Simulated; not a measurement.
**The self-interstitial O_i (8-fold void) in SiO2 (P3_121) at charge −1**

One charge state (−1) of a self-interstitial in SiO2 (P3_121), run in a cell of 72 host atoms with 1 O put in.

Method: plane-wave PAW DFT, r2SCAN; relaxation and single points of a defect supercell at fixed charge in a uniform background.

## 1. The structure

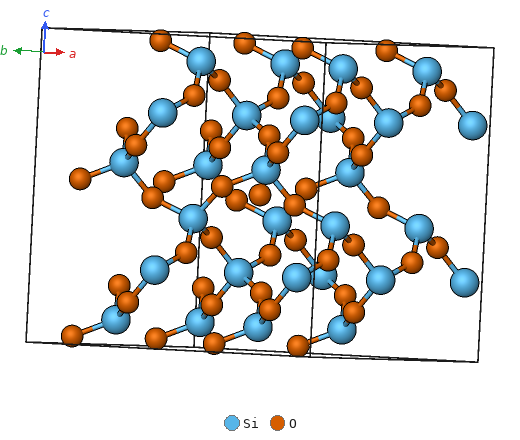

Start, viewed from a free direction; silicon blue, oxygen orange. Some periodic images of atoms are drawn too.

The cell holds 73 atoms: 24 Si and 49 O. Cell: a = 9.842 Å, b = 9.842 Å, c = 10.833 Å, α = 90.0°, β = 90.0°, γ = 120.0°. It derives from SiO2 (space group P3_121). Nearest the centre at fractional (1.000, 0.173, 0.083): O73 at 0.00 Å, O54 at 2.26 Å, O6 at 2.26 Å, O59 at 2.27 Å, O7 at 2.27 Å, O13 at 2.39 Å, O44 at 2.39 Å, Si1 at 2.47 Å. The cell carries charge −1.

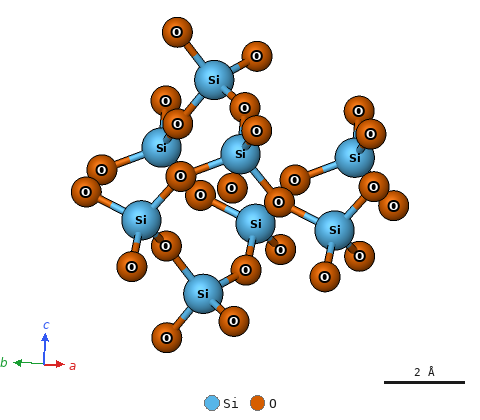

The atoms within 5 Å of the centre.

The host's dielectric constants go in as inputs: (2.49, 2.49, 2.52) for the electrons alone, (4.64, 4.64, 4.86) with the ions, computed on the host (DFPT, PBEsol, on the r2SCAN cell), and a cell off the functional's own equilibrium shifts the ionic part.

The cell's shortest repeat is 9.8 Å.

Spin is on, and the cell's moment is fixed at 1 μB.

## 2. Relaxing the atoms, r2SCAN

Each atom starts 0.05 Å or so off its site in a random direction: a symmetric start keeps its symmetry, and would miss off-centre moves and Jahn–Teller distortions. Forces are taken at one point at (¼, ¼, ¼). The cell holds 1 electron more than the neutral one, with a uniform background that keeps it neutral on the whole. The electron count is odd, so at least one spin is unpaired; this run locks the moment at 1 μB.

The input, qm1_M1.relax/input.yaml:

```yaml
crystal:
  lattice:
    - [9.84220413, 0.0, 0.0]
    - [-4.92110207, 8.52359881, 0.0]
    - [0.0, 0.0, 10.83306953]
  atoms:
    - { symbol: Si, position: [0.26551436, 0.26551436, 0.0] }
    - { symbol: Si, position: [0.0, 0.23448564, 0.33333333] }
    - { symbol: Si, position: [0.23448564, 0.0, 0.16666667] }
    - { symbol: O, position: [0.13451903, 0.2066065, 0.39229212] }
    - { symbol: O, position: [0.2933935, 0.42791253, 0.05895878] }
    - { symbol: O, position: [0.07208747, 0.36548097, 0.22562545] }
    - { symbol: O, position: [0.2066065, 0.13451903, 0.10770788] }
    - { symbol: O, position: [0.36548097, 0.07208747, 0.27437455] }
    - { symbol: O, position: [0.42791253, 0.2933935, 0.44104122] }
    - { symbol: Si, position: [0.26551436, 0.26551436, 0.5] }
    - { symbol: Si, position: [0.0, 0.23448564, 0.83333333] }
    - { symbol: Si, position: [0.23448564, 0.0, 0.66666667] }
    - { symbol: O, position: [0.13451903, 0.2066065, 0.89229212] }
    - { symbol: O, position: [0.2933935, 0.42791253, 0.55895878] }
    - { symbol: O, position: [0.07208747, 0.36548097, 0.72562545] }
    - { symbol: O, position: [0.2066065, 0.13451903, 0.60770788] }
    - { symbol: O, position: [0.36548097, 0.07208747, 0.77437455] }
    - { symbol: O, position: [0.42791253, 0.2933935, 0.94104122] }
    - { symbol: Si, position: [0.26551436, 0.76551436, 0.0] }
    - { symbol: Si, position: [0.0, 0.73448564, 0.33333333] }
    - { symbol: Si, position: [0.23448564, 0.5, 0.16666667] }
    - { symbol: O, position: [0.13451903, 0.7066065, 0.39229212] }
    - { symbol: O, position: [0.2933935, 0.92791253, 0.05895878] }
    - { symbol: O, position: [0.07208747, 0.86548097, 0.22562545] }
    - { symbol: O, position: [0.2066065, 0.63451903, 0.10770788] }
    - { symbol: O, position: [0.36548097, 0.57208747, 0.27437455] }
    - { symbol: O, position: [0.42791253, 0.7933935, 0.44104122] }
    - { symbol: Si, position: [0.26551436, 0.76551436, 0.5] }
    - { symbol: Si, position: [0.0, 0.73448564, 0.83333333] }
    - { symbol: Si, position: [0.23448564, 0.5, 0.66666667] }
    - { symbol: O, position: [0.13451903, 0.7066065, 0.89229212] }
    - { symbol: O, position: [0.2933935, 0.92791253, 0.55895878] }
    - { symbol: O, position: [0.07208747, 0.86548097, 0.72562545] }
    - { symbol: O, position: [0.2066065, 0.63451903, 0.60770788] }
    - { symbol: O, position: [0.36548097, 0.57208747, 0.77437455] }
    - { symbol: O, position: [0.42791253, 0.7933935, 0.94104122] }
    - { symbol: Si, position: [0.76551436, 0.26551436, 0.0] }
    - { symbol: Si, position: [0.5, 0.23448564, 0.33333333] }
    - { symbol: Si, position: [0.73448564, 0.0, 0.16666667] }
    - { symbol: O, position: [0.63451903, 0.2066065, 0.39229212] }
    - { symbol: O, position: [0.7933935, 0.42791253, 0.05895878] }
    - { symbol: O, position: [0.57208747, 0.36548097, 0.22562545] }
    - { symbol: O, position: [0.7066065, 0.13451903, 0.10770788] }
    - { symbol: O, position: [0.86548097, 0.07208747, 0.27437455] }
    - { symbol: O, position: [0.92791253, 0.2933935, 0.44104122] }
    - { symbol: Si, position: [0.76551436, 0.26551436, 0.5] }
    - { symbol: Si, position: [0.5, 0.23448564, 0.83333333] }
    - { symbol: Si, position: [0.73448564, 0.0, 0.66666667] }
    - { symbol: O, position: [0.63451903, 0.2066065, 0.89229212] }
    - { symbol: O, position: [0.7933935, 0.42791253, 0.55895878] }
    - { symbol: O, position: [0.57208747, 0.36548097, 0.72562545] }
    - { symbol: O, position: [0.7066065, 0.13451903, 0.60770788] }
    - { symbol: O, position: [0.86548097, 0.07208747, 0.77437455] }
    - { symbol: O, position: [0.92791253, 0.2933935, 0.94104122] }
    - { symbol: Si, position: [0.76551436, 0.76551436, 0.0] }
    - { symbol: Si, position: [0.5, 0.73448564, 0.33333333] }
    - { symbol: Si, position: [0.73448564, 0.5, 0.16666667] }
    - { symbol: O, position: [0.63451903, 0.7066065, 0.39229212] }
    - { symbol: O, position: [0.7933935, 0.92791253, 0.05895878] }
    - { symbol: O, position: [0.57208747, 0.86548097, 0.22562545] }
    - { symbol: O, position: [0.7066065, 0.63451903, 0.10770788] }
    - { symbol: O, position: [0.86548097, 0.57208747, 0.27437455] }
    - { symbol: O, position: [0.92791253, 0.7933935, 0.44104122] }
    - { symbol: Si, position: [0.76551436, 0.76551436, 0.5] }
    - { symbol: Si, position: [0.5, 0.73448564, 0.83333333] }
    - { symbol: Si, position: [0.73448564, 0.5, 0.66666667] }
    - { symbol: O, position: [0.63451903, 0.7066065, 0.89229212] }
    - { symbol: O, position: [0.7933935, 0.92791253, 0.55895878] }
    - { symbol: O, position: [0.57208747, 0.86548097, 0.72562545] }
    - { symbol: O, position: [0.7066065, 0.63451903, 0.60770788] }
    - { symbol: O, position: [0.86548097, 0.57208747, 0.77437455] }
    - { symbol: O, position: [0.92791253, 0.7933935, 0.94104122] }
    - { symbol: O, position: [1.0, 0.173454, 0.083333] }
  host:
    repeats: [2, 2, 2]
    atoms:
      - { symbol: Si, position: [0.53102872, 0.53102872, 0.0] }
      - { symbol: Si, position: [0.0, 0.46897128, 0.66666667] }
      # ... 7 more atoms of the perfect host
total_charge: -1
basis:
  ecutwfc: 500
  xc_grid: 2
hamiltonian:
  xc: r2scan
  pseudopotentials: { kind: paw, paw: { folder: soft_1 } }
kpoints:
  mp_grid: { grid: [1, 1, 1], shift: [0.25, 0.25, 0.25] }
magnetization:
  spin_polarized: true
  initial_magnetization: 1
  spin_locking: { lock_magnetization: hard }
scf:
  occupations: { method: fixed }
  max_iter: 60
output:
  forces: true
  charged_corrections:
    epsilon: [2.49, 2.49, 2.52]
    static_epsilon: [4.64, 4.64, 4.86]
    defect_position: [1.0, 0.173454, 0.083333]
relax:
  f_tol: 0.02
  max_steps: 80
  random_displacement: { amplitude: 0.05, seed: 1935 }
checkpoint:
  write: "../qm1_M1.relax.run"
  compress: false
  write_wavefunctions: true
  write_every: 100000
```

Started as:

```console
$ dft run input.yaml --threads 8 --pin off --max-ram 22609MiB --backend cpu --events-out ev --progress --plain --runs-dir out
```

Numbers of over 12 decimals in the logs are rounded to 6 here.

What it wrote:

```text
[... repeated set-up lines and file paths are left out, and long positions are rounded to six places ...]
Warning: This run holds its total moment fixed (magnetization.spin_locking.lock_magnetization: hard) and mixes its density by anderson or broyden (scf.mixing.algorithm, typed or taken by auto). [...]
Engine: dft, aarch64-unknown-linux-gnu
Pseudopotentials: kind: paw
Pseudopotential: Si, paw, valence charge 4, recommended cutoff 500 eV (meta_gga), soft_1/Si.paw
Pseudopotential: O, paw, valence charge 6, recommended cutoff 500 eV (meta_gga), soft_1/O.paw
Functional definition: r2SCAN
  parameter k0 = 0.174
  parameter k1 = 0.065
  parameter a1 = 4.9479
  exchange = r2scan_x(k0 = k0, k1 = k1, a1 = a1)
  correlation = r2scan_c
Crystal: 73 atoms, lattice volume = 908.797 Å³
Basis set: ecut = 500 eV, 23025 PW (Γ), exchange–correlation on 144×144×160 points (8 copies of the dense FFT grid, shifted against one another)
Bands: 269, of which v1, the nominal top of the filled ones, is band 196 counted from 1 (195 counted from 0)
Symmetry: 1 space group operations
k-points: 1
Non-local potential: Si, projectors of the file, l = 0: 2, l = 1: 2, l = 2: 1
Non-local potential: O, projectors of the file, l = 0: 2, l = 1: 2, l = 2: 1
PAW form: soft (Blöchl's): semilocal exchange-correlation on the pseudo side does not see the compensation charge
PAW frozen core: Si, regenerated for the run's functional (the file was generated under x = pbe(κ = 0.804, μ = 0.219515), c = pbe(β = 0.066725))
PAW frozen core: O, regenerated for the run's functional (the file was generated under x = pbe(κ = 0.804, μ = 0.219515), c = pbe(β = 0.066725))
PAW one-centre angular grid: Si, 302 points (default); XC on 160 Gauss nodes
PAW one-centre angular grid: O, 302 points (default); XC on 160 Gauss nodes
Initial density: superposition of atomic densities (chi_scale 0.1, normalization cell, long waves kept (reshape's long-wave potential 0.18 eV rms))
Starting moments: Σ|m| = 1 μB on 73 of 73 sites
Initial wavefunctions: pseudopotential atomic-orbital guess
Functional: x = r2scan, c = r2scan; τ floored in thin density (d = 2e-4 eV/Å³)
SCF iter   1: F=—  HF=-43300.656664 eV  |F-HF|=—  |Δ(HF+E_count)|=         —  Δρ=6.59e-2 (↑6.47e-2 ↓6.59e-2)  dr2=1.37e2  dr2_τ=4.14e0  dr2_m=1.14e0  M=1.000 μB ∫|m|=1.054 μB  β_m=1.20  ethr=3.10e-3  ⟨swp⟩=5.0  Hψ=1750  notcnv=0  defer=140
preconditioner: auto → Resta (q_TF=auto, 2.371 Å⁻¹)  ε∞=2.9  [insulator: Δε(μ)=0.077 eV  Ē_g=15.165 eV  n_scr=212 (ndim 8)  ℏωp=21.2 eV  f_vac=0.005  ε∞_Penn≈2.9]
spin=Collinear: Resta preconditioning applied to the charge; magnetization (m = ρ↑ − ρ↓) channel mixes plain (no charge-response kernel on spin).
SCF iter   2: F=—  HF=-43275.723107 eV  |F-HF|=—  |Δ(HF+E_count)|=    2.49e1  Δρ=3.28e-2 (↑3.26e-2 ↓3.28e-2)  dr2=3.67e1  dr2_τ=4.06e-1  dr2_m=7.68e-3  M=1.000 μB ∫|m|=1.186 μB  β_m=1.20  ethr=3.10e-3  ⟨swp⟩=3.5  Hψ=959  notcnv=0  defer=143  κ⁻¹=1.0e0(r=1)
SCF iter   3: F=—  HF=-43273.567306 eV  |F-HF|=—  |Δ(HF+E_count)|=    2.16e0  Δρ=1.66e-2 (↑1.64e-2 ↓1.66e-2)  dr2=4.97e0  dr2_τ=9.18e-2  dr2_m=9.04e-3  M=1.000 μB ∫|m|=1.174 μB  β_m=1.20  ethr=3.10e-3  ⟨swp⟩=3.0  Hψ=870  notcnv=0  defer=142  κ⁻¹=5.9e-2(r=2)
SCF iter   4: F=—  HF=-43274.270735 eV  |F-HF|=—  |Δ(HF+E_count)|=   7.03e-1  Δρ=1.05e-2 (↑1.05e-2 ↓1.04e-2)  dr2=1.70e0  dr2_τ=3.99e-2  dr2_m=1.67e-3  M=1.000 μB ∫|m|=1.115 μB  β_m=1.20  ethr=1.27e-3  ⟨swp⟩=2.5  Hψ=490  notcnv=0  defer=140  κ⁻¹=7.8e-3(r=3)
SCF iter   5: F=—  HF=-43274.614779 eV  |F-HF|=—  |Δ(HF+E_count)|=   3.44e-1  Δρ=1.49e-3 (↑1.40e-3 ↓1.49e-3)  dr2=4.92e-2  dr2_τ=1.23e-3  dr2_m=2.06e-3  M=1.000 μB ∫|m|=1.132 μB  β_m=1.20  ethr=4.35e-4  ⟨swp⟩=3.0  Hψ=704  notcnv=0  defer=143  κ⁻¹=5.9e-4(r=4)
SCF iter   6: F=—  HF=-43274.636116 eV  |F-HF|=—  |Δ(HF+E_count)|=   2.13e-2  Δρ=1.03e-3 (↑9.93e-4 ↓1.03e-3)  dr2=2.16e-2  dr2_τ=5.56e-4  dr2_m=8.02e-5  M=1.000 μB ∫|m|=1.119 μB  β_m=1.20  ethr=1.26e-5  ⟨swp⟩=2.5  Hψ=857  notcnv=0  defer=143  κ⁻¹=9.0e-5(r=5)
SCF iter   7: F=—  HF=-43274.650011 eV  |F-HF|=—  |Δ(HF+E_count)|=   1.39e-2  Δρ=5.06e-4 (↑4.03e-4 ↓5.06e-4)  dr2=3.76e-3  dr2_τ=8.12e-5  dr2_m=7.58e-5  M=1.000 μB ∫|m|=1.118 μB  β_m=1.20  ethr=5.53e-6  ⟨swp⟩=2.5  Hψ=704  notcnv=0  defer=143  κ⁻¹=1.4e-5(r=6)
SCF iter   8: F=—  HF=-43274.653684 eV  |F-HF|=—  |Δ(HF+E_count)|=   3.67e-3  Δρ=3.17e-4 (↑2.02e-4 ↓3.17e-4)  dr2=1.12e-3  dr2_τ=1.24e-5  dr2_m=4.42e-5  M=1.000 μB ∫|m|=1.117 μB  β_m=1.20  ethr=9.61e-7  ⟨swp⟩=2.0  Hψ=769  notcnv=0  defer=143  κ⁻¹=6.7e-6(r=7)
SCF iter   9: F=—  HF=-43274.654376 eV  |F-HF|=—  |Δ(HF+E_count)|=   6.92e-4  Δρ=2.84e-4 (↑1.69e-4 ↓2.84e-4)  dr2=7.27e-4  dr2_τ=5.62e-6  dr2_m=3.19e-5  M=1.000 μB ∫|m|=1.117 μB  β_m=1.20  ethr=2.86e-7  ⟨swp⟩=2.5  Hψ=700  notcnv=0  defer=143  κ⁻¹=8.3e-7(r=8)
SCF iter  10: F=—  HF=-43274.654852 eV  |F-HF|=—  |Δ(HF+E_count)|=   4.76e-4  Δρ=2.53e-4 (↑1.51e-4 ↓2.53e-4)  dr2=5.44e-4  dr2_τ=3.38e-6  dr2_m=2.36e-5  M=1.000 μB ∫|m|=1.117 μB  β_m=1.20  ethr=1.86e-7  ⟨swp⟩=3.0  Hψ=703  notcnv=0  defer=143  κ⁻¹=8.8e-7(r=8)
[...]
relax step  21: F+E_penalty+E_count = -43281.28244062 eV  Δ(F+E_penalty+E_count) = -7.849e-4 eV  max|allowed force component| = 3.628e-2 eV/Å  Δτ_max = 0.0126 Å  (6 SCF iters, dr2 threshold 2.45e-6 eV, accepted)
[...]
relax step  22: F+E_penalty+E_count = -43281.28257079 eV  Δ(F+E_penalty+E_count) = -1.302e-4 eV  max|allowed force component| = 5.088e-3 eV/Å  Δτ_max = 0.0050 Å  (7 SCF iters, accepted)
NSCF: frozen V_eff on 1 k-points
the band table was solved once a step of the walk had ended and its energy, with any forces and stress, was formed, with the checks that follow a solve (2925 applications of the Hamiltonian). They found nothing against the state; [...]
iter 1 solved again at ethr=1.08e-11 eV; its pass at ethr=3.10e-3 eV (dr2=4.24e-8 eV) is discarded
SCF iter   1: F=—  HF=-43281.282571 eV  |F-HF|=—  |Δ(HF+E_count)|=         —  Δρ=1.42e-6 (↑1.42e-6 ↓1.42e-6)  dr2=4.24e-8  dr2_τ=1.19e-9  dr2_m=4.20e-10  M=1.000 μB ∫|m|=1.154 μB  β_m=1.20  ethr=1.08e-11  ⟨swp⟩=1.0  Hψ=1498  notcnv=0
SCF iter   2: F=-43281.282571 eV  HF=-43281.282571 eV  |F-HF|=2.86e-8  |Δ(HF+E_count)|=   2.12e-8  Δρ=1.07e-6 (↑1.02e-6 ↓1.07e-6)  dr2=2.46e-8  dr2_τ=5.04e-10  dr2_m=4.81e-11  M=1.000 μB ∫|m|=1.154 μB  ethr=1.08e-11  ⟨swp⟩=3.0  Hψ=1186  notcnv=0
SCF 23 converged in 2 iterations: F = -43281.282571 eV  dr2 = 2.46e-8
NSCF: frozen V_eff on 1 k-points
the band table was solved once a step of the walk had ended and its energy, with any forces and stress, was formed, with the checks that follow a solve (1851 applications of the Hamiltonian). They found nothing against the state; [...]
SCF converged after 2 iterations
Stability not checked: this state was not tested for a lower state beside it, because the mixer in use, unlike msr1, does not test its closes by its own steps (another_mixer; see scf.mixing.algorithm and scf.lower_state_search)
Magnetization: 1.0000 μB (196.0000 up, 195.0000 down)
Absolute magnetization: 1.1542 μB (∫|ρ↑−ρ↓|, with the PAW one-centre terms)
Spin contamination: 0.0057 ħ² per cell (⟨S²⟩ above its minimum at these occupations)
Per-site moments (μB) at R_I (Å): [(5.1454375188486786e-6, 0.661047), (-0.000851198, 0.657847), (-9.630394471261743e-6, 0.660933), [... 70 left out ...]
Free energy (F): -43281.282571 eV
Harris-Foulkes:  -43281.282571 eV  (|F-HF|=2.86e-8)
Internal energy: -43281.282571 eV  (E = F + TS)
E sigma→0 (E₀):  -43281.282571 eV
Fermi energy:    3.204764 (↑ 3.204764, ↓ 3.172815) eV
--- Per-component energies (eV) ---
  E_band       = -1921.406688
  E_kinetic    = 9588.079428
  E_local      = -23711.654273  (includes V_loc(G=0)·N_el)
  E_nonlocal   = 3046.808948
  E_hartree    = 8707.778333
  E_xc         = -4802.813678
  E_vxc        = -6339.317613  (∫ρ·V_xc dr)
  E_paw        = -20570.685251  (= ΣΔE_a)
  E_vpaw       = -2317.036303  (= ΣTr[D̂ρ^β])
  E_aug_tail   = 0.013802  (compensation charges beyond the density's cutoff)
  E_vtau       = 396.142458  (kinetic-family band-sum trace: ∫τ·v_τ [+ j·A + Jᵃ·Aᵃ] dr)
  E_ewald      = -15535.410370
  E_core_change = -3.399510  (= ΣΔE_core)
  E_smearing   = -0.000000  (= −TS)
  E_closure    = 0.000000  (closes the sum)
  E_deformation_potential = -11.958987  (in the stress; not in F)
  Σ components = -43281.282571   (vs F -43281.282571, Δ=0.00e0)
--- Forces (eV/Å), atoms counted from 1 ---
  atom   1  Si    -0.00002427    -0.00045528     0.00078976
  atom   2  Si     0.00170208     0.00068187     0.00018866
  [... 2 atoms left out ...]
  atom   5  O     -0.00010699     0.00000989     0.00007664
  atom   6  O      0.00001017    -0.00087737     0.00020632
  atom   7  O     -0.00010273     0.00038204    -0.00039241
  [... 5 atoms left out ...]
  atom  13  O     -0.00117489     0.00009747    -0.00103693
  [... 25 atoms left out ...]
  atom  39  Si     0.00080558    -0.00085867    -0.00454975
  [... 4 atoms left out ...]
  atom  44  O     -0.00213810     0.00504697     0.00338441
  [... 9 atoms left out ...]
  atom  54  O     -0.00004818    -0.00059786    -0.00023299
  [... 4 atoms left out ...]
  atom  59  O     -0.00091930    -0.00152193    -0.00314553
  [... 13 atoms left out ...]
  atom  73  O      0.00306771    -0.00152929    -0.00093412
  max |Σ_I F_I| component: 1.01e-3 eV/Å
--- Charged-cell corrections in eV (Makov–Payne, q = -1.000 e, ε = [4.640, 4.640, 4.860]) ---
  F (periodic)     = -43281.282571  (uncorrected; the corrections below are reported, never added to it)
  E_corr1          = +0.447975  (monopole, q²α_M/2ε̄L, of the cell on which ε is isotropic)
  F Makov-Payne    = -43280.834596  (F + E_corr1; no measured alignment; for a localised charge, not one spread in a band: unchecked)
  no potential alignment in this run, which stands beside a crystal: run the host's input off dft write-host-input, and read the two finished runs by dft place-levels (neither reads a slab, a wire or a sheet, whose cell leaves a vacuum)
--- Band table (eV) ---
  k-point 0 ↑: bands = ["-18.1749", "-18.0453", "-17.9867", "-17.9541", [... 261 left out ...] "15.0819", "15.1218", "15.2056", "15.2453"]
  k-point 0 ↓: bands = ["-18.1738", "-18.0449", "-17.9853", "-17.9521", [... 261 left out ...] "15.0954", "15.1263", "15.2086", "15.2495"]
--- Relaxed structure (22 steps of the walk, 20 accepted, 0 SCFs on fresh bases) ---
  F+E_penalty+E_count = -43281.28257079 eV   max|allowed force component| = 5.088e-3 eV/Å
  atoms:
    - { symbol: Si, position: [0.268671, 0.265426, 0.000569] }
    - { symbol: Si, position: [-0.013002, 0.237135, 0.341277] }
    [... 2 atoms left out ...]
    - { symbol: O, position: [0.289478, 0.422629, 0.063626] }
    - { symbol: O, position: [0.067590, 0.363515, 0.229847] }
    - { symbol: O, position: [0.232794, 0.136709, 0.105245] }
    [... 5 atoms left out ...]
    - { symbol: O, position: [0.131456, 0.203251, 0.897310] }
    [... 25 atoms left out ...]
    - { symbol: Si, position: [0.748007, 0.002300, 0.165318] }
    [... 4 atoms left out ...]
    - { symbol: O, position: [0.818638, 0.092232, 0.308404] }
    [... 9 atoms left out ...]
    - { symbol: O, position: [0.928498, 0.299136, 0.936475] }
    [... 4 atoms left out ...]
    - { symbol: O, position: [0.728610, 0.912138, 0.022378] }
    [... 13 atoms left out ...]
    - { symbol: O, position: [0.916097, 0.002858, 0.165369] }
```

Run time: 11 min. Hardware: 8 threads of Arm Neoverse V2, shared host; peak memory 3.7 GiB; 70 min of CPU time.

[end of part 1 of 2]

[Logs are printed without paths, hosts, clocks, repeated set-up lines and the standing remarks that a program may print on its own settings, such as how far it seeks lower states.]

[Hosts, paths, dates, database ids (printed as entryN), source tags and the programs' standing remarks are cut or masked in the printed files.]

[A defect's name tells the site on which it was built; relaxed atoms can leave that site.]

[For some hosts the program warned that the k-mesh of the response run may be too coarse for force constants and the static dielectric constant; such warnings are not shown here.]
